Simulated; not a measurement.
# FH₆N₃Sn: single points with varied inputs, part 2 of 2

Gaussian basis; the settings change from run to run. The steps go on from the part before.

## Step 6: HSE06/def2-TZVPP

Set apart from the defaults: atoms shaken by 0.15 Å.

Input file in.yaml:

```yaml
crystal:
  periodic: [false, false, false]
  atoms:
    - {symbol: N, position_ang: [-1.880558, 0.741356, -0.431526]}
    - {symbol: Sn, position_ang: [0.027866, 0.587216, 0.033479]}
    - {symbol: N, position_ang: [0.096006, -0.842184, 1.549727]}
    - {symbol: N, position_ang: [0.968657, -0.817482, -1.685290]}
    - {symbol: F, position_ang: [0.882522, 1.947333, 0.273868]}
    - {symbol: H, position_ang: [-1.771587, 1.686395, -0.767106]}
    - {symbol: H, position_ang: [-2.443535, 0.470152, 0.281262]}
    - {symbol: H, position_ang: [0.746856, -1.925903, 1.921536]}
    - {symbol: H, position_ang: [0.282155, -0.219995, 2.346859]}
    - {symbol: H, position_ang: [2.231662, -0.254201, -1.454963]}
    - {symbol: H, position_ang: [0.686580, -0.669397, -2.352403]}
basis:
  gaussian: {orbitals: def2-TZVPP}
hamiltonian: {xc: {name: HSE06}}
output: {forces: true}
```

Command:

```bash
> dft run in.yaml --threads 4 --pin off --events-out ev --progress --plain --max-ram 10444MiB
```

Standard output (excerpt; [...] marks lines left out):

```text
Functional definition: HSE06
  name "HSE06"
  cite "Heyd, Scuseria & Ernzerhof, J. Chem. Phys. 118, 8207 (2003) doi:10.1063/1.1564060"
  cite "Krukau, Vydrov, Izmaylov & Scuseria, J. Chem. Phys. 125, 224106 (2006) doi:10.1063/1.2404663"
  cite "Heyd & Scuseria, J. Chem. Phys. 120, 7274 (2004) doi:10.1063/1.1668634"
  cite "Ernzerhof & Perdew, J. Chem. Phys. 109, 3313 (1998) doi:10.1063/1.476928"
  cite "Perdew, Burke & Ernzerhof, Phys. Rev. Lett. 77, 3865 (1996) doi:10.1103/PhysRevLett.77.3865"
  parent pbe
[...]
  # The whole range is PBE's own exchange, as in plane waves. The composition of these papers is wPBEh.
[...]
1436 factors; their error is unknown
123 factors; integrals over basis functions are off by at most 4.0e-7 eV
[...]
Atom 1 at     0.027866     0.587216     0.033479 Å, force    -5.522868   -17.908288    -4.021410 eV/Å
Atom 2 at     0.096006    -0.842184     1.549727 Å, force     2.107030    -2.544842     2.119573 eV/Å
Atom 3 at     0.968657    -0.817482    -1.685290 Å, force    15.641047    -3.187216    32.966129 eV/Å
Atom 4 at     0.882522     1.947333     0.273868 Å, force     7.965151    13.028463     2.389265 eV/Å
Atom 5 at    -1.771587     1.686395    -0.767106 Å, force    -1.980234     0.457753     0.269206 eV/Å
Atom 6 at    -2.443535     0.470152     0.281262 Å, force    -2.431887    -0.063610     2.486761 eV/Å
Atom 7 at     0.746856    -1.925903     1.921536 Å, force    -2.374466     4.817490    -2.313092 eV/Å
Atom 8 at     0.282155    -0.219995     2.346859 Å, force    -0.083612    -0.626689     0.234408 eV/Å
Atom 9 at     2.231662    -0.254201    -1.454963 Å, force    -4.958483    -2.188699    -1.760082 eV/Å
Atom 10 at     0.686580    -0.669397    -2.352403 Å, force   -11.386859     7.339904   -29.290002 eV/Å
Dipole moment:    -0.079820     0.576416     0.351048 e Å
```

Run time: 4.1 s. Hardware: 4 threads of Arm Neoverse V2, shared host; peak memory 0.77 GiB.

Largest force 36.627 eV/Å, dipole 3.26 D.

## Step 7: r2SCAN0/def2-TZVP

Set apart from the defaults: coordinates scaled by 0.92, D3(BJ) with three-body dispersion.

Input file in.yaml:

```yaml
crystal:
  periodic: [false, false, false]
  atoms:
    - {symbol: N, position_ang: [-1.626767, 0.517096, -0.501468]}
    - {symbol: Sn, position_ang: [0.101593, 0.184447, 0.042010]}
    - {symbol: N, position_ang: [0.115020, -0.810635, 1.592130]}
    - {symbol: N, position_ang: [1.051148, -0.667705, -1.286707]}
    - {symbol: F, position_ang: [0.892233, 1.746835, 0.374383]}
    - {symbol: H, position_ang: [-1.759918, 1.384554, -0.811656]}
    - {symbol: H, position_ang: [-2.251792, 0.345851, 0.167004]}
    - {symbol: H, position_ang: [0.763819, -1.478352, 1.583370]}
    - {symbol: H, position_ang: [0.230452, -0.300378, 2.362036]}
    - {symbol: H, position_ang: [1.919123, -0.347173, -1.388422]}
    - {symbol: H, position_ang: [0.625256, -0.626981, -2.113635]}
basis:
  gaussian: {orbitals: def2-TZVP}
hamiltonian: {xc: {name: r2SCAN0}, dispersion: d3bjatm}
output: {forces: true}
```

Launched as before.

Standard output (excerpt; [...] marks lines left out):

```text
Functional definition: r2SCAN0
  name "r2SCAN0"
  cite "Bursch, Neugebauer, Ehlert & Grimme, J. Chem. Phys. 156, 134105 (2022) doi:10.1063/5.0086040"
  cite "Furness, Kaplan, Ning, Perdew & Sun, J. Phys. Chem. Lett. 11, 8208 (2020) doi:10.1021/acs.jpclett.0c02405"
  cite "Furness, Kaplan, Ning, Perdew & Sun, J. Phys. Chem. Lett. 11, 9248 (2020) doi:10.1021/acs.jpclett.0c03077"
  parent r2scan
[...]
1346 factors; their error is unknown
[...]
mean field -13115.63177444 eV, -481.9905776161 hartree, gradient 1.7e-5 eV, S^2 0.000000; 0 other end points of the search recorded, 0 dependent functions left out
[...]
reference -13115.63178722 eV, -481.9905780857 hartree; 29, 29 occupied and 181, 181 virtual orbitals, 1346 factors
Total energy: -13115.70650188 eV, -481.9933237989 hartree
Atom 0 at    -1.626767     0.517096    -0.501468 Å, force    -0.802899    -1.840178    -2.576407 eV/Å
Atom 1 at     0.101593     0.184447     0.042010 Å, force    -0.498209    -0.984520    -0.209357 eV/Å
Atom 2 at     0.115020    -0.810635     1.592130 Å, force    -2.883789    -1.452161     0.498228 eV/Å
Atom 3 at     1.051148    -0.667705    -1.286707 Å, force     0.450807    -3.162113     0.707005 eV/Å
Atom 4 at     0.892233     1.746835     0.374383 Å, force     2.308927     4.563801     0.971542 eV/Å
Atom 5 at    -1.759918     1.384554    -0.811656 Å, force    -0.900518     4.040984    -1.777893 eV/Å
Atom 6 at    -2.251792     0.345851     0.167004 Å, force    -3.217247    -0.969239     2.961519 eV/Å
Atom 7 at     0.763819    -1.478352     1.583370 Å, force     2.878389    -3.429061     0.113385 eV/Å
Atom 8 at     0.230452    -0.300378     2.362036 Å, force     0.301014     2.213199     3.912848 eV/Å
Atom 9 at     1.919123    -0.347173    -1.388422 Å, force     4.313650     1.166533    -0.571565 eV/Å
Atom 10 at     0.625256    -0.626981    -2.113635 Å, force    -1.950123    -0.147245    -4.029307 eV/Å
Dipole moment:     0.005784     0.016563     0.003295 e Å
```

Run time: 4.3 s. Hardware: 4 threads of Arm Neoverse V2, shared host; peak memory 0.6 GiB.

Largest force 5.206 eV/Å, dipole 0.09 D.

## Step 8: PBE-QIDH/def2-SVP

Options: high accuracy, the search for lower states set to full.

Input file in.yaml:

```yaml
crystal:
  periodic: [false, false, false]
  atoms:
    - {symbol: N, position_ang: [-1.768225, 0.562061, -0.545074]}
    - {symbol: Sn, position_ang: [0.110427, 0.200486, 0.045663]}
    - {symbol: N, position_ang: [0.125022, -0.881125, 1.730576]}
    - {symbol: N, position_ang: [1.142552, -0.725767, -1.398595]}
    - {symbol: F, position_ang: [0.969818, 1.898733, 0.406938]}
    - {symbol: H, position_ang: [-1.912955, 1.504950, -0.882235]}
    - {symbol: H, position_ang: [-2.447600, 0.375926, 0.181526]}
    - {symbol: H, position_ang: [0.830238, -1.606904, 1.721055]}
    - {symbol: H, position_ang: [0.250492, -0.326498, 2.567431]}
    - {symbol: H, position_ang: [2.086003, -0.377362, -1.509155]}
    - {symbol: H, position_ang: [0.679626, -0.681501, -2.297429]}
basis:
  gaussian: {orbitals: def2-SVP}
hamiltonian: {xc: {name: PBE-QIDH}}
accuracy: high
scf: {lower_state_search: full}
output: {forces: true}
```

Launched as before.

Standard output (excerpt; [...] marks lines left out):

```text
Functional definition: PBE-QIDH
  name "PBE-QIDH"
  cite "Brémond, Sancho-García, Pérez-Jiménez & Adamo, J. Chem. Phys. 141, 031101 (2014) doi:10.1063/1.4890314"
  cite "Perdew, Burke & Ernzerhof, Phys. Rev. Lett. 77, 3865 (1996) doi:10.1103/PhysRevLett.77.3865"
[...]
2714 factors; integrals over basis functions are off by at most 7.5e-9 eV
[...]
mean field -13085.36562190 eV, -480.8783170253 hartree, gradient 5.1e-8 eV, S^2 0.000000; 0 other end points of the search recorded, 0 dependent functions left out
8 core orbitals not correlated: weight in the atoms' cores, before any rotation towards them, 1.000 or more for the frozen orbitals, at most 0.000 for the correlated occupied ones
reference -13085.36562324 eV, -480.8783170747 hartree; 21, 21 occupied and 83, 83 virtual orbitals, 2714 factors
second order -25.21264722 eV of doubles, -0.00000000 eV of singles
[...]
Atom 1 at     0.110427     0.200486     0.045663 Å, force    -0.088635    -0.174838    -0.036134 eV/Å
Atom 2 at     0.125022    -0.881125     1.730576 Å, force     0.001084     0.020793     0.023162 eV/Å
Atom 3 at     1.142552    -0.725767    -1.398595 Å, force     0.028887     0.009840     0.001146 eV/Å
Atom 4 at     0.969818     1.898733     0.406938 Å, force     0.073983     0.147100     0.031624 eV/Å
Atom 5 at    -1.912955     1.504950    -0.882235 Å, force    -0.041821     0.064606    -0.048122 eV/Å
Atom 6 at    -2.447600     0.375926     0.181526 Å, force    -0.065016    -0.021897     0.037133 eV/Å
Atom 7 at     0.830238    -1.606904     1.721055 Å, force     0.036915    -0.067559     0.011033 eV/Å
Atom 8 at     0.250492    -0.326498     2.567431 Å, force    -0.006734     0.017458     0.088641 eV/Å
Atom 9 at     2.086003    -0.377362    -1.509155 Å, force     0.086999    -0.005347    -0.024217 eV/Å
Atom 10 at     0.679626    -0.681501    -2.297429 Å, force    -0.026504    -0.018356    -0.071040 eV/Å
Dipole moment:    -0.030582    -0.055163    -0.011977 e Å
```

Wall time 12 s (4 threads of Arm Neoverse V2, shared host); peak memory 0.64 GiB.

Largest force 0.199 eV/Å, dipole 0.31 D.

## Step 9: wPBEh/def2-mTZVPP

in.yaml: that of step 8 with these lines changed.

```diff
@@ -15,6 +15,3 @@
 basis:
-  gaussian: {orbitals: def2-SVP}
-hamiltonian: {xc: {name: PBE-QIDH}}
-accuracy: high
-scf: {lower_state_search: full}
-output: {forces: true}
+  gaussian: {orbitals: def2-mTZVPP}
+hamiltonian: {xc: {name: wPBEh}}
```

Launched as before.

Standard output (excerpt; [...] marks lines left out):

```text
Functional definition: wPBEh
  name "wPBEh"
  cite "Heyd, Scuseria & Ernzerhof, J. Chem. Phys. 118, 8207 (2003) doi:10.1063/1.1564060"
  cite "Krukau, Vydrov, Izmaylov & Scuseria, J. Chem. Phys. 125, 224106 (2006) doi:10.1063/1.2404663"
  cite "Heyd & Scuseria, J. Chem. Phys. 120, 7274 (2004) doi:10.1063/1.1668634"
  cite "Ernzerhof & Perdew, J. Chem. Phys. 109, 3313 (1998) doi:10.1063/1.476928"
  cite "Perdew, Burke & Ernzerhof, Phys. Rev. Lett. 77, 3865 (1996) doi:10.1103/PhysRevLett.77.3865"
  parent pbe
[...]
1401 factors; their error is unknown
103 factors; integrals over basis functions are off by at most 2.4e-7 eV
[...]
mean field -13113.71989855 eV, -481.9203174730 hartree, gradient 2.1e-5 eV, S^2 0.000000; 0 other end points of the search recorded, 0 dependent functions left out
reference -13113.71994826 eV, -481.9203193000 hartree; 29, 29 occupied and 133, 133 virtual orbitals, 1401 factors
Total energy: -13113.71994826 eV, -481.9203193000 hartree
```

Run time: 1.5 s. Hardware: 4 threads of Arm Neoverse V2, shared host.

## Step 10: All runs side by side

```
               level  charge  multiplicity               geometry  functions  energy (eV)   time
    B97/ANO-RCC-VTZP       0             1                relaxed        272  -175360.376   13 s
wB97M-V/x2c-TZVPPall       0             3                relaxed        268  -175350.328   32 s
  wB97M-V/def2-mTZVP       0             1  relaxed, point charge        130   -13116.704   32 s
  r2SCAN50/def2-SVPD       0             1   shaken, point charge        163   -13107.591   15 s
    HSE06/def2-TZVPP       0             1                 shaken        258   -13103.249  4.1 s
   r2SCAN0/def2-TZVP       0             1                 scaled        210   -13115.707  4.3 s
   PBE-QIDH/def2-SVP       0             1                relaxed        112   -13093.770   12 s
   wPBEh/def2-mTZVPP       0             1                relaxed        162   -13113.720  1.5 s
```

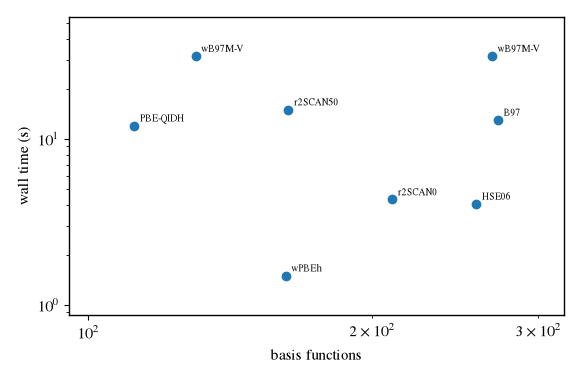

Wall time against the number of basis functions (shared host).

## Step 11: What came out

This closing draws on all 2 parts.

```
                                         quantity                       value
                                             runs                           8
                                         quickest    wPBEh/def2-mTZVPP, 1.5 s
                                          slowest  wB97M-V/x2c-TZVPPall, 32 s
spread of total energies, same state and geometry                 162266.6 eV
```

What this shows: wB97M-V/x2c-TZVPPall took 21 times as long as wPBEh/def2-mTZVPP. The jobs differ in tasks and options as well as level. Total energies at one charge and spin differ by 162267 eV between levels, so only differences within one level mean anything. Some of these runs are scalar-relativistic and others not, which shifts the totals of all-electron atoms past neon by eV; core potentials, where a basis has them, take the core out of the total altogether. At the PBE0-D4/def2-TZVP geometry and in the same state, runs without warnings or point charges leave forces up to 0.20 eV/Å (PBE-QIDH/def2-SVP), against 36.6 eV/Å where the atoms were moved.
